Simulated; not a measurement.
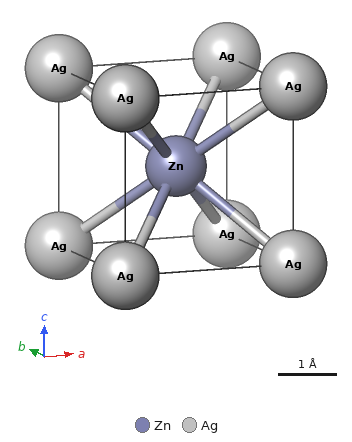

Fig. 1: The structure (ball-and-stick view of the cell of the calculation, seen slightly off an axis). An atom can appear more than once, as a periodic image. Near neighbours in the periodic cell (some may lie outside the picture): Zn has 8 Ag at 2.72 Å; Ag has 8 Zn at 2.72 Å.

## Elastic-constant calculation of ZnAg (part 1 of 2)

System: ZnAg (2 atoms in the cell).
Method: DFT, r2SCAN, all-electron LAPW, scalar-relativistic; elastic constants from stresses of strained cells, no spin polarisation.

The structure derives from an entry of the Crystallography Open Database.

Input file
```yaml
crystal:
  lattice:
    - [3.14092842667, 0.0, 0.0]
    - [0.0, 3.14092842667, 0.0]
    - [0.0, 0.0, 3.14092842667]
  atoms:
    - { symbol: Zn, position: [0.5, 0.5, 0.5] }
    - { symbol: Ag, position: [0.0, 0.0, 0.0] }
kpoints:
  mp_grid: { grid: [16, 16, 16] }
scf:
  occupations: { method: fermi_dirac, width: 0.1 }
hamiltonian:
  xc: r2scan
  pseudopotentials: { kind: all_electron, lapw: { basis_error: 0.001 } }
elastic:
  mode: relaxed_ion
  stencil: two_point
  amplitude: 0.005
```

Run on 1 thread of Arm Neoverse V2, 24 GiB of memory available, shared host.

Launched with:
```bash
dft run input.yaml --threads 1 --pin off --max-ram 2560MiB --backend cpu --events-out ev --progress --plain --runs-dir out
```

Log
```
LAPW: plane waves up to 8.630 Å⁻¹, error target 1.0e-3 eV per atom; small_component_spin mean_spin; Zn in spheres of 1.295 Å, 20 of its electrons in bands, Dirac shells []; Ag in spheres of 1.343 Å, 29 of its electrons in bands, Dirac shells [] (how accurate: hamiltonian.pseudopotentials.lapw.basis_error, Limitations)
Engine: dft, aarch64-unknown-linux-gnu
Pseudopotentials: kind: all_electron
Pseudopotential: Zn, LAPW, valence charge 20, lapw/all_electron/scalar/gaussian/Zn, Koelling and Harmon's equation, gaussian nucleus
Pseudopotential: Ag, LAPW, valence charge 29, lapw/all_electron/scalar/gaussian/Ag, Koelling and Harmon's equation, gaussian nucleus
Functional definition: r2SCAN
  parameter k0 = 0.174
  parameter k1 = 0.065
  parameter a1 = 4.9479
  exchange = r2scan_x(k0 = k0, k1 = k1, a1 = a1)
  correlation = r2scan_c
Crystal: 2 atoms, lattice volume = 30.987 Å³
Basis set: ecut = 283.776053392123 eV, 341 PW (Γ), exchange–correlation at level 3
Bands: 30, of which v1, the nominal top of the filled ones, is band 25 counted from 1 (24 counted from 0)
Symmetry: 48 space group operations
Space group: Pm-3m (ITA 221), of the structure as read, at distance tolerance 3.1e-5 Å
k-points: 165 of 4096
Non-local potential: Zn, projectors of the file, none
Non-local potential: Ag, projectors of the file, none
Initial density: superposition of atomic densities (chi_scale 0.1, normalization cell, long waves kept (reshape's long-wave potential 0.00 eV rms))
Initial wavefunctions: plane waves of lowest kinetic energy (no species holds an atomic orbital)
Functional: x = r2scan, c = r2scan; τ floored in thin density (d = 2e-4 eV/Å³)
iter 1 solved again at ethr=2.83e-4 eV; its pass at ethr=1.00e-1 eV (dr2=1.38e-1 eV) is discarded
SCF iter   1: F=—  HF=-193558.406442 eV  |F-HF|=—  |Δ(HF+E_count)|=         —  Δρ=2.41e-2  dr2=1.39e-1  dr2_τ=6.45e-1  ethr=2.83e-4  ⟨swp⟩=2.9  Hψ=31874  notcnv=0
preconditioner: auto → Kerker (q_TF=auto, 2.945 Å⁻¹)  [metal: Δε(μ)=0.051 eV  Ē_g=14.163 eV  σ=0.100 eV  W_gap=0.13  n_scr=18 (ndim 8)  ℏωp=32.0 eV  f_vac=0.000  D(μ)=0.52/eV (n_scr^D=0)]
SCF iter   2: F=—  HF=-193558.236756 eV  |F-HF|=—  |Δ(HF+E_count)|=   1.70e-1  Δρ=9.05e-3  dr2=2.81e-2  dr2_τ=1.23e0  ethr=2.83e-4  ⟨swp⟩=2.0  Hψ=14843  notcnv=0
SCF iter   3: F=—  HF=-193558.208211 eV  |F-HF|=—  |Δ(HF+E_count)|=   2.85e-2  Δρ=9.06e-3  dr2=2.18e-2  dr2_τ=2.26e-2  ethr=5.74e-5  ⟨swp⟩=2.0  Hψ=14017  notcnv=0
SCF iter   4: F=—  HF=-193558.236253 eV  |F-HF|=—  |Δ(HF+E_count)|=         —  Δρ=3.69e-3  dr2=4.42e-3  dr2_τ=9.45e-3  ethr=4.44e-5  ⟨swp⟩=3.0  Hψ=14752  notcnv=0
the basis was enlarged: its passes take 246.4 KiB over the memory plan, 1 of 1 planned eigensolver slots
SCF iter   5: F=—  HF=-193558.240889 eV  |F-HF|=—  |Δ(HF+E_count)|=   4.64e-3  Δρ=2.53e-3  dr2=2.43e-3  dr2_τ=1.09e-2  ethr=9.02e-6  ⟨swp⟩=3.0  Hψ=14266  notcnv=0
SCF iter   6: F=—  HF=-193558.241376 eV  |F-HF|=—  |Δ(HF+E_count)|=   4.87e-4  Δρ=9.23e-4  dr2=3.24e-4  dr2_τ=1.85e-4  ethr=4.96e-6  ⟨swp⟩=3.0  Hψ=14362  notcnv=0
iter 7 solved again at ethr=5.06e-8 eV; its pass at ethr=6.61e-7 eV (dr2=2.48e-5 eV) is discarded
SCF iter   7: F=—  HF=-193558.241578 eV  |F-HF|=—  |Δ(HF+E_count)|=   2.02e-4  Δρ=2.64e-4  dr2=2.48e-5  dr2_τ=1.41e-5  ethr=5.06e-8  ⟨swp⟩=2.0  Hψ=24523  notcnv=0
SCF iter   8: F=—  HF=-193558.241590 eV  |F-HF|=—  |Δ(HF+E_count)|=   1.22e-5  Δρ=5.91e-5  dr2=1.95e-6  dr2_τ=1.71e-6  ethr=5.06e-8  ⟨swp⟩=3.0  Hψ=14290  notcnv=0
SCF iter   9: F=—  HF=-193558.241591 eV  |F-HF|=—  |Δ(HF+E_count)|=   5.43e-7  Δρ=2.32e-5  dr2=2.78e-7  dr2_τ=7.78e-8  ethr=3.98e-9  ⟨swp⟩=3.0  Hψ=14425  notcnv=0
SCF iter  10: F=—  HF=-193558.241591 eV  |F-HF|=—  |Δ(HF+E_count)|=   8.85e-9  Δρ=4.35e-6  dr2=6.33e-9  dr2_τ=9.82e-9  ethr=5.68e-10  ⟨swp⟩=2.2  Hψ=13981  notcnv=0
SCF iter  11: F=—  HF=-193558.241591 eV  |F-HF|=—  |Δ(HF+E_count)|=   2.15e-9  Δρ=9.71e-7  dr2=2.86e-10  dr2_τ=5.54e-9  ethr=1.29e-11  ⟨swp⟩=3.0  Hψ=14857  notcnv=0
SCF iter  12: F=—  HF=-193558.241591 eV  |F-HF|=—  |Δ(HF+E_count)|=  2.91e-11  Δρ=4.30e-7  dr2=4.06e-11  dr2_τ=9.80e-10  ethr=6.45e-12 (applied; sched 1.00e-12)  ⟨swp⟩=2.0  Hψ=13956  notcnv=0
SCF iter  13: F=—  HF=-193558.241591 eV  |F-HF|=—  |Δ(HF+E_count)|=  2.91e-11  Δρ=1.03e-7  dr2=1.75e-12  dr2_τ=1.02e-11  ethr=6.45e-12 (applied; sched 1.00e-12)  ⟨swp⟩=2.0  Hψ=13956  notcnv=0
SCF iter  14: F=—  HF=-193558.241591 eV  |F-HF|=—  |Δ(HF+E_count)|=  2.04e-10  Δρ=3.26e-8  dr2=1.89e-13  dr2_τ=5.42e-12  ethr=6.45e-12 (applied; sched 1.00e-12)  ⟨swp⟩=2.0  Hψ=13956  notcnv=0
SCF iter  15: F=—  HF=-193558.241591 eV  |F-HF|=—  |Δ(HF+E_count)|=  8.73e-11  Δρ=1.53e-8  dr2=3.30e-14  dr2_τ=7.76e-13  ethr=6.45e-12 (applied; sched 1.00e-12)  ⟨swp⟩=2.0  Hψ=13956  notcnv=0
SCF iter  16: F=-193558.241591 eV  HF=-193558.241591 eV  |F-HF|=2.04e-10  |Δ(HF+E_count)|=  2.33e-10  Δρ=9.93e-9  dr2=3.49e-15  dr2_τ=5.42e-14  ethr=6.45e-12 (applied; sched 1.00e-12)  ⟨swp⟩=2.0  Hψ=13956  notcnv=0
the search or the solves at the SCF's close seem to have found levels that the self-consistency loop had missed (the run counts 1). By its estimate they hold under 1e-12 electrons; where the run keeps them, the occupations were computed again with them
SCF 1 converged in 16 iterations: F = -193558.241591 eV  dr2 = 3.49e-15
Initial density: handed on by an earlier stage of this run
Initial wavefunctions: those handed on with the density
iter 1 solved again at ethr=1.00e-12 eV; its pass at ethr=1.00e-1 eV (dr2=6.58e-12 eV) is discarded
SCF iter   1: F=—  HF=-193558.241588 eV  |F-HF|=—  |Δ(HF+E_count)|=         —  Δρ=5.12e-7  dr2=3.46e-11  dr2_τ=1.64e-11  ethr=7.14e-12 (applied; sched 1.00e-12)  ⟨swp⟩=4.2  Hψ=25092  notcnv=0
preconditioner: auto → Kerker (q_TF=auto, 2.945 Å⁻¹)  [metal: Δε(μ)=0.058 eV  Ē_g=14.625 eV  σ=0.100 eV  W_gap=0.14  n_scr=18 (ndim 8)  ℏωp=32.0 eV  f_vac=0.000  D(μ)=0.52/eV (n_scr^D=0)]
SCF iter   2: F=—  HF=-193558.241591 eV  |F-HF|=—  |Δ(HF+E_count)|=   2.13e-6  Δρ=1.84e-7  dr2=2.92e-12  dr2_τ=3.58e-11  ethr=7.74e-12 (applied; sched 1.00e-12)  ⟨swp⟩=3.1  Hψ=16388  notcnv=0
SCF iter   3: F=—  HF=-193558.241591 eV  |F-HF|=—  |Δ(HF+E_count)|=  2.04e-10  Δρ=1.27e-7  dr2=1.28e-12  dr2_τ=4.08e-13  ethr=6.45e-12 (applied; sched 1.00e-12)  ⟨swp⟩=2.0  Hψ=13956  notcnv=0
SCF iter   4: F=—  HF=-193558.241591 eV  |F-HF|=—  |Δ(HF+E_count)|=  3.49e-10  Δρ=9.63e-8  dr2=7.80e-13  dr2_τ=2.60e-13  ethr=6.45e-12 (applied; sched 1.00e-12)  ⟨swp⟩=2.0  Hψ=13956  notcnv=0
SCF iter   5: F=—  HF=-193558.241591 eV  |F-HF|=—  |Δ(HF+E_count)|=  2.33e-10  Δρ=6.64e-8  dr2=4.93e-13  dr2_τ=3.46e-13  ethr=6.45e-12 (applied; sched 1.00e-12)  ⟨swp⟩=2.0  Hψ=13956  notcnv=0
SCF iter   6: F=—  HF=-193558.241591 eV  |F-HF|=—  |Δ(HF+E_count)|=  2.04e-10  Δρ=4.85e-8  dr2=2.84e-13  dr2_τ=6.43e-14  ethr=6.45e-12 (applied; sched 1.00e-12)  ⟨swp⟩=2.0  Hψ=13956  notcnv=0
SCF iter   7: F=—  HF=-193558.241591 eV  |F-HF|=—  |Δ(HF+E_count)|=  1.46e-10  Δρ=3.84e-8  dr2=1.87e-13  dr2_τ=5.32e-14  ethr=6.45e-12 (applied; sched 1.00e-12)  ⟨swp⟩=2.0  Hψ=13956  notcnv=0
SCF iter   8: F=—  HF=-193558.241591 eV  |F-HF|=—  |Δ(HF+E_count)|=  1.46e-10  Δρ=3.10e-8  dr2=1.24e-13  dr2_τ=3.69e-14  ethr=6.45e-12 (applied; sched 1.00e-12)  ⟨swp⟩=2.0  Hψ=13956  notcnv=0
SCF iter   9: F=-193558.241591 eV  HF=-193558.241591 eV  |F-HF|=2.04e-10  |Δ(HF+E_count)|=    0.00e0  Δρ=2.53e-8  dr2=8.22e-14  dr2_τ=2.49e-14  ethr=6.45e-12 (applied; sched 1.00e-12)  ⟨swp⟩=2.0  Hψ=13956  notcnv=0
SCF 2 converged in 9 iterations: F = -193558.241591 eV  dr2 = 8.22e-14
Crystal: 2 atoms, lattice volume = 30.832 Å³
Basis set: ecut = 284.7259325018748 eV, 341 PW (Γ), exchange–correlation at level 3
Symmetry: 16 space group operations
k-points: 405 of 4096
Initial wavefunctions: plane waves of lowest kinetic energy (no species holds an atomic orbital; no wavefunctions were taken with the density)
iter 1 solved again at ethr=2.27e-8 eV; its pass at ethr=1.00e-1 eV (dr2=1.11e-5 eV) is discarded
SCF iter   1: F=—  HF=-193558.241288 eV  |F-HF|=—  |Δ(HF+E_count)|=         —  Δρ=1.58e-4  dr2=1.19e-5  dr2_τ=2.07e-6  ethr=2.27e-8  ⟨swp⟩=5.6  Hψ=103853  notcnv=0
preconditioner: auto → Kerker (q_TF=auto, 2.947 Å⁻¹)  [metal: Δε(μ)=0.016 eV  Ē_g=14.666 eV  σ=0.100 eV  W_gap=0.04  n_scr=18 (ndim 8)  ℏωp=32.1 eV  f_vac=0.000  D(μ)=0.51/eV (n_scr^D=0)]
SCF iter   2: F=—  HF=-193558.241288 eV  |F-HF|=—  |Δ(HF+E_count)|=   2.02e-7  Δρ=7.82e-5  dr2=3.01e-6  dr2_τ=1.98e-5  ethr=2.27e-8  ⟨swp⟩=2.0  Hψ=34283  notcnv=0
SCF iter   3: F=—  HF=-193558.241288 eV  |F-HF|=—  |Δ(HF+E_count)|=   5.41e-7  Δρ=7.05e-5  dr2=2.61e-6  dr2_τ=6.48e-8  ethr=6.15e-9  ⟨swp⟩=2.0  Hψ=34283  notcnv=0
SCF iter   4: F=—  HF=-193558.241288 eV  |F-HF|=—  |Δ(HF+E_count)|=   4.22e-7  Δρ=3.29e-5  dr2=5.97e-7  dr2_τ=9.69e-8  ethr=5.32e-9  ⟨swp⟩=2.2  Hψ=34357  notcnv=0
iter 5 solved again at ethr=3.92e-11 eV; its pass at ethr=1.22e-9 eV (dr2=1.92e-8 eV) is discarded
SCF iter   5: F=—  HF=-193558.241289 eV  |F-HF|=—  |Δ(HF+E_count)|=   2.91e-7  Δρ=8.47e-6  dr2=1.93e-8  dr2_τ=1.97e-6  ethr=3.92e-11  ⟨swp⟩=2.0  Hψ=59320  notcnv=0
SCF iter   6: F=—  HF=-193558.241289 eV  |F-HF|=—  |Δ(HF+E_count)|=   1.58e-7  Δρ=5.49e-6  dr2=1.05e-8  dr2_τ=7.42e-9  ethr=3.92e-11  ⟨swp⟩=3.0  Hψ=38749  notcnv=0
SCF iter   7: F=—  HF=-193558.241289 eV  |F-HF|=—  |Δ(HF+E_count)|=   1.35e-8  Δρ=2.66e-6  dr2=2.24e-9  dr2_τ=8.63e-10  ethr=2.14e-11  ⟨swp⟩=2.9  Hψ=34811  notcnv=0
SCF iter   8: F=—  HF=-193558.241289 eV  |F-HF|=—  |Δ(HF+E_count)|=   2.18e-9  Δρ=8.27e-7  dr2=2.15e-10  dr2_τ=1.10e-10  ethr=6.91e-12 (applied; sched 4.57e-12)  ⟨swp⟩=3.0  Hψ=35506  notcnv=0
SCF iter   9: F=—  HF=-193558.241289 eV  |F-HF|=—  |Δ(HF+E_count)|=  2.04e-10  Δρ=1.90e-7  dr2=1.12e-11  dr2_τ=1.81e-11  ethr=6.45e-12 (applied; sched 1.00e-12)  ⟨swp⟩=2.0  Hψ=34283  notcnv=0
SCF iter  10: F=—  HF=-193558.241289 eV  |F-HF|=—  |Δ(HF+E_count)|=  2.04e-10  Δρ=5.63e-8  dr2=1.21e-12  dr2_τ=1.99e-12  ethr=6.45e-12 (applied; sched 1.00e-12)  ⟨swp⟩=2.0  Hψ=34283  notcnv=0
SCF iter  11: F=—  HF=-193558.241289 eV  |F-HF|=—  |Δ(HF+E_count)|=  2.91e-11  Δρ=1.24e-8  dr2=4.19e-14  dr2_τ=3.98e-13  ethr=6.45e-12 (applied; sched 1.00e-12)  ⟨swp⟩=2.0  Hψ=34283  notcnv=0
SCF iter  12: F=—  HF=-193558.241289 eV  |F-HF|=—  |Δ(HF+E_count)|=  5.82e-11  Δρ=7.51e-9  dr2=2.20e-14  dr2_τ=3.47e-13  ethr=6.45e-12 (applied; sched 1.00e-12)  ⟨swp⟩=2.0  Hψ=34283  notcnv=0
SCF iter  13: F=-193558.241289 eV  HF=-193558.241289 eV  |F-HF|=0.00e0  |Δ(HF+E_count)|=  2.04e-10  Δρ=4.73e-9  dr2=5.49e-15  dr2_τ=6.00e-15  ethr=6.45e-12 (applied; sched 1.00e-12)  ⟨swp⟩=2.0  Hψ=34283  notcnv=0
SCF 3 converged in 13 iterations: F = -193558.241289 eV  dr2 = 5.49e-15
Crystal: 2 atoms, lattice volume = 31.142 Å³
Basis set: ecut = 282.8340571110973 eV, 341 PW (Γ), exchange–correlation at level 3
iter 1 solved again at ethr=3.07e-8 eV; its pass at ethr=1.00e-1 eV (dr2=1.50e-5 eV) is discarded
```

The r2SCAN elastic-constant run behind this (2 atoms in its input) took 14 min of wall time on one thread of Arm Neoverse V2. The machine was shared with other jobs. The program was a development build.
